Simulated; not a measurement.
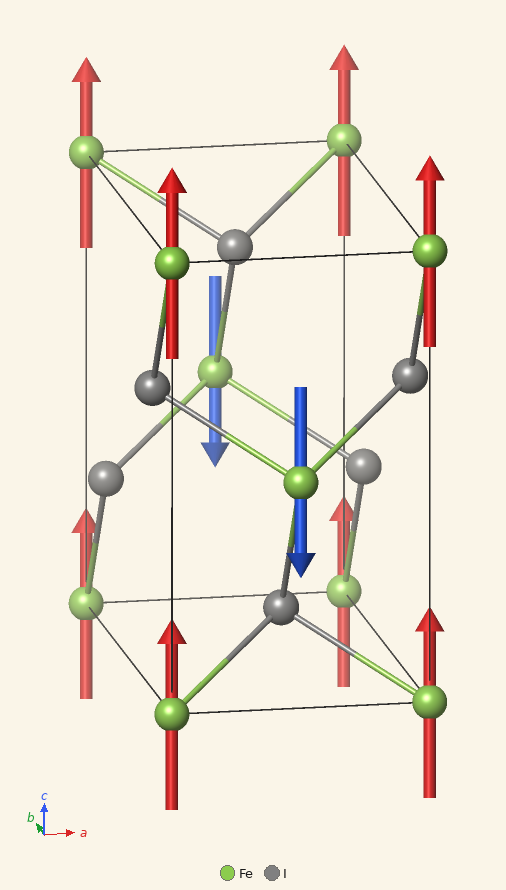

A ball-and-stick picture of a crystal structure, seen slightly off an axis. The wireframe shows the cell (the run's own, in a reduced setting). Arrows are the site magnetic moments above 0.25 μB (those induced on non-metal atoms are left out); longer means larger, and red and blue are up and down (without spin-orbit coupling the axis itself is arbitrary).

This is the state reached for FeI₂. The calculation used DFT r2SCAN, scalar-relativistic, plane waves, PAW, with a cutoff energy of 500 eV, k-points about 0.18 Å⁻¹ apart, Gaussian smearing of 0.05 eV, collinear spins.

Question: Characterise the magnetic order.

Answer: Antiferromagnetic (within this cell). Site moments: 1 Fe +3.5 μB and 1 Fe −3.5 μB. The net spin moment of the whole cell is 0.0 μB.

Its origin is a structure as deposited in the Crystallography Open Database. It was relaxed at fixed volume with the program, DFT r2SCAN, scalar-relativistic, plane waves, PAW.

Time and hardware: the r2SCAN fixed-volume relaxation behind this (6 atoms in its input) needed 4 min of wall time on 4 threads of Intel Xeon Platinum 8488C (Sapphire Rapids), with a peak memory of 2.6 GiB. The host was shared with other jobs. The program was a development build.
